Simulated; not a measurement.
Run report: GaAs, single-point calculation

The run: single-point calculation of GaAs (I-4m2, 2 atoms in the cell). Method and program: DFT PBEsol, scalar-relativistic, plane waves, PAW, no spin polarisation.

The structure derives from an entry of the Crystallography Open Database. It belongs to a series of runs on one base structure; here: band edges of the strained film's bulk. Figures and captions count atoms from 1; the log counts them from 0 in places.

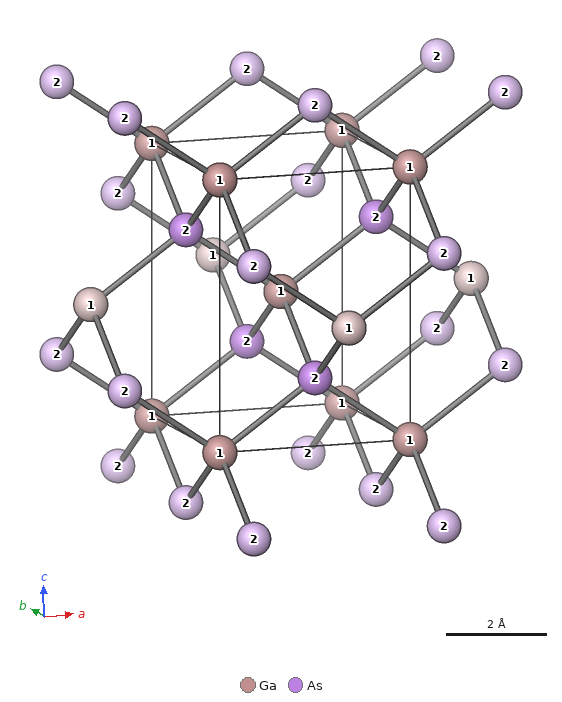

The input geometry (ball-and-stick view of the cell 2 times as large as that of the calculation, set on its symmetry axes, seen slightly off an axis; neighbours outside the cell are drawn fainter; atoms are numbered from 1 in the order of the input). An atom can appear more than once, as a periodic image.

Summary

| quantity | value |
| --- | --- |
| outcome | converged |
| space group (tolerance 0.01 Å) | I-4m2 (119) |
| electrons treated | 28 |
| free energy | −8556.8530 eV |
| Fermi energy | 8.021 eV |
| gap on the k-point mesh | 0.21 eV |
| gap on the band path | 0.21 eV |
| pressure | −0.98 GPa |
| largest force (length of the vector) | under 0.001 eV/Å |
| hardware | 4 threads of AMD EPYC 7571, 32 GiB of memory available, shared host |
| wall time | 21 s (CPU time 78 s) |
| peak memory | 0.61 GiB |

Warnings of the run: near-symmetries of the structure were not used.

Input
```yaml
crystal:
  lattice:
    - [4.0583734768, -1.0e-10, -2.63254e-05]
    - [-1.0e-10, 4.0583734768, -2.63254e-05]
    - [-2.0292047792, -2.0292047792, 2.7909860241]
  atoms:
    - { symbol: Ga, position: [2.2764e-06, -2.2764e-06, 0.0] }
    - { symbol: As, position: [0.2499977236, 0.7500022764, 0.5] }
basis:
  ecutwfc: 420
kpoints:
  mp_grid: { grid: [9, 9, 12] }
  band_path: { path: [VBM, CBM], npoints: 2 }
hamiltonian:
  xc: pbesol
scf:
  occupations: { method: gaussian, width: 0.02 }
output:
  forces: true
  stress: true
  eigenvalues: true
```

Launched with:
```bash
dft run input.yaml --threads 4 --pin off --max-ram 10240MiB --backend cpu --events-out ev --progress --plain --runs-dir out
```

Output
```
Warning: 6 symmetry operations that the atoms keep within the bar at which the run's group was sought (crystal.symmetry.tolerance 1.0e-5, or twice it) were not taken beside the 2 unitary ones that the detection took (of a slab, those that keep its plane). If the more symmetric cell is meant, write the vectors of crystal.lattice to more decimals, or, with the positions in fractional coordinates, give it by lengths and angles (which lays the cell in the standard orientation, to which the deck's other Cartesian keys then refer), with the lengths that are meant to be equal typed equal, the angles likewise, and each angle that the symmetry fixes typed at its exact value (of a frozen-density pass: in the run whose state it reads). The detection then takes those 6 too, where the atoms keep them as a group. The lattice (crystal.lattice as typed, or as saved on a frozen-density pass laid at its state's geometry) misses each of them by more than the tolerance, the farthest off changing a squared length by the fraction 3.7e-5. The run does not impose them: its cell is that one, or, where this deck is also told that its lattice was moved onto its group, that cell laid onto the operations that were taken. If the cell is strained on purpose, what lies past the tolerance is rightly left out.
Engine: dft, x86_64-unknown-linux-gnu
Pseudopotentials: kind: paw
Pseudopotential: Ga, paw, valence charge 13, recommended cutoff 420 eV (normal), Ga.paw
Pseudopotential: As, paw, valence charge 15, recommended cutoff 420 eV (normal), As.paw
Functional definition: PBEsol
  exchange = pbesol_x
  correlation = pbesol_c
Crystal: 2 atoms, lattice volume = 45.968 Å³
Basis set: ecut = 420 eV, 925 PW (Γ), exchange–correlation on 60×60×54 points (8 copies of the dense FFT grid, shifted against one another)
Bands: 18, of which v1, the nominal top of the filled ones, is band 14 counted from 1 (13 counted from 0)
Symmetry: 2 space group operations
Space group: C2 (ITA 5), of the structure as read, at distance tolerance 3.6e-5 Å
k-points: 275 of 972 (time reversal used)
Non-local potential: Ga, projectors of the file, l = 0: 2, l = 1: 2, l = 2: 3, l = 3: 1
Non-local potential: As, projectors of the file, l = 0: 2, l = 1: 2, l = 2: 3, l = 3: 1
PAW form: soft (Blöchl's): semilocal exchange-correlation on the pseudo side does not see the compensation charge
PAW frozen core: Ga, regenerated for the run's functional, and the local potential with it (the file was generated under x = pbe(κ = 0.804, μ = 0.2195149727645171), c = pbe(β = 0.06672455060314922))
PAW frozen core: As, regenerated for the run's functional, and the local potential with it (the file was generated under x = pbe(κ = 0.804, μ = 0.2195149727645171), c = pbe(β = 0.06672455060314922))
PAW one-centre angular grid: Ga, 590 points (default); XC on 64 Gauss nodes
PAW one-centre angular grid: As, 590 points (default); XC on 64 Gauss nodes
Initial density: superposition of atomic densities (neutral atoms: chi_scale 0, normalization atom), corrected by the library's trained network
Initial wavefunctions: pseudopotential atomic-orbital guess
Functional: x = pbesol(κ = 0.804, μ = 0.12345679012345678), c = pbesol(β = 0.046)
SCF iter   1: F=—  HF=-8556.856006 eV  |F-HF|=—  |Δ(HF+E_count)|=         —  Δρ=3.38e-3  dr2=8.44e-3  ethr=1.77e-3  ⟨swp⟩=6.0  Hψ=23140  notcnv=0
preconditioner: auto → none  [insulator: Δε(μ)=0.195 eV  Ē_g=15.315 eV  σ=0.020 eV  W_gap=1.00  n_scr=14 (ndim 8)  ℏωp=23.2 eV  f_vac=0.094  D(μ)=0.00/eV (n_scr^D=0)  ε∞_Penn≈3.3]
SCF iter   2: F=—  HF=-8556.852907 eV  |F-HF|=—  |Δ(HF+E_count)|=   3.10e-3  Δρ=1.17e-3  dr2=5.97e-4  ethr=3.02e-5  ⟨swp⟩=2.1  Hψ=9469  notcnv=0
SCF iter   3: F=—  HF=-8556.852947 eV  |F-HF|=—  |Δ(HF+E_count)|=   3.95e-5  Δρ=4.41e-4  dr2=9.39e-5  ethr=2.13e-6  ⟨swp⟩=2.0  Hψ=8328  notcnv=0
SCF iter   4: F=—  HF=-8556.852948 eV  |F-HF|=—  |Δ(HF+E_count)|=   1.66e-6  Δρ=2.12e-4  dr2=1.29e-5  ethr=3.35e-7  ⟨swp⟩=2.0  Hψ=7425  notcnv=0
SCF iter   5: F=—  HF=-8556.852954 eV  |F-HF|=—  |Δ(HF+E_count)|=   5.93e-6  Δρ=3.73e-5  dr2=3.64e-7  ethr=4.59e-8  ⟨swp⟩=2.0  Hψ=7425  notcnv=0
SCF iter   6: F=-8556.852955 eV  HF=-8556.852955 eV  |F-HF|=2.86e-10  |Δ(HF+E_count)|=   3.53e-7  Δρ=3.36e-6  dr2=3.57e-9  ethr=3.57e-10  ⟨swp⟩=5.0  Hψ=20337  notcnv=0
SCF 1 converged in 6 iterations: F = -8556.852955 eV  dr2 = 3.57e-9
  greatest PAW one-centre occupation: 0.999 electrons in one spin orbital (limit 2), on the As atom at site 1 (counted from 0), in its partial waves of l = 2
NSCF: frozen V_eff on 68 k-points
NSCF: frozen V_eff on 68 k-points
NSCF: frozen V_eff on 68 k-points
NSCF: frozen V_eff on 68 k-points
NSCF: frozen V_eff on 50 k-points
NSCF: frozen V_eff on 19 k-points
NSCF: frozen V_eff on 5 k-points
NSCF: frozen V_eff on 5 k-points
NSCF: frozen V_eff on 5 k-points
NSCF: frozen V_eff on 5 k-points
NSCF: frozen V_eff on 5 k-points
NSCF: frozen V_eff on 5 k-points
NSCF: frozen V_eff on 3 k-points
SCF converged after 6 iterations
Free energy (F): -8556.852955 eV
Harris-Foulkes:  -8556.852955 eV  (|F-HF|=2.86e-10)
Internal energy: -8556.852955 eV  (E = F + TS)
E sigma→0 (E₀):  -8556.852955 eV
Fermi energy:    8.020947 eV
--- Per-component energies (eV) ---
  E_band       = -321.825038
  E_kinetic    = 218.937707
  E_local      = -3943.364517  (includes V_loc(G=0)·N_el)
  E_nonlocal   = -242.298688
  E_hartree    = 1981.333018
  E_xc         = -147.000520
  E_vxc        = -137.111704  (∫ρ·V_xc dr)
  E_paw        = -3742.777242  (= ΣΔE_a)
  E_vpaw       = -180.657069  (= ΣTr[D̂ρ^β])
  E_aug_tail   = -0.000122  (compensation charges beyond the density's cutoff)
  E_ewald      = -2683.511997
  E_core_change = 1.829407  (= ΣΔE_core)
  E_smearing   = -0.000000  (= −TS)
  E_closure    = -0.000000  (closes the sum)
  Σ components = -8556.852955   (vs F -8556.852955, Δ=0.00e0)
--- Forces (eV/Å), atoms counted from 1 ---
  atom   1  Ga    -0.00002306     0.00002306     0.00000000
  atom   2  As     0.00002308    -0.00002308    -0.00000000
  max |Σ_I F_I| component: 2.13e-8 eV/Å
--- Stress (GPa, compression-positive) ---
       -1.500467      -0.000057       0.000128
       -0.000057      -1.500467       0.000128
        0.000128       0.000128       0.063334
  P = ⅓ Tr σ = -0.9792 GPa (-9.792 kbar)
--- Band table (eV; the first three rows and the last of 275) ---
  k-point 0: bands = ["-27.3358", "-27.3334", "-27.3334", "-27.3263", "-27.3235", "-6.9390", "-6.9390", "-6.9323", "-6.8641", "-6.8596", "-4.8111", "7.7659", "7.7659", "7.9165", "8.1254", "11.4687", "11.5419", "11.5419"]
  k-point 1: bands = ["-27.3358", "-27.3333", "-27.3333", "-27.3262", "-27.3235", "-6.9422", "-6.9359", "-6.9359", "-6.8655", "-6.8587", "-4.7008", "6.5533", "7.4341", "7.4341", "9.4572", "11.0875", "11.9977", "11.9977"]
  k-point 2: bands = ["-27.3360", "-27.3330", "-27.3330", "-27.3260", "-27.3236", "-6.9666", "-6.9274", "-6.9274", "-6.8699", "-6.8563", "-4.3799", "5.1421", "6.7512", "6.7512", "10.1454", "10.8483", "13.0480", "13.0480"]
  k-point 274: bands = ["-27.3344", "-27.3341", "-27.3316", "-27.3263", "-27.3230", "-7.0419", "-6.8915", "-6.8904", "-6.8822", "-6.8522", "-2.4008", "1.0287", "5.1234", "5.1584", "9.4984", "9.7306", "17.0965", "17.2214"]
```
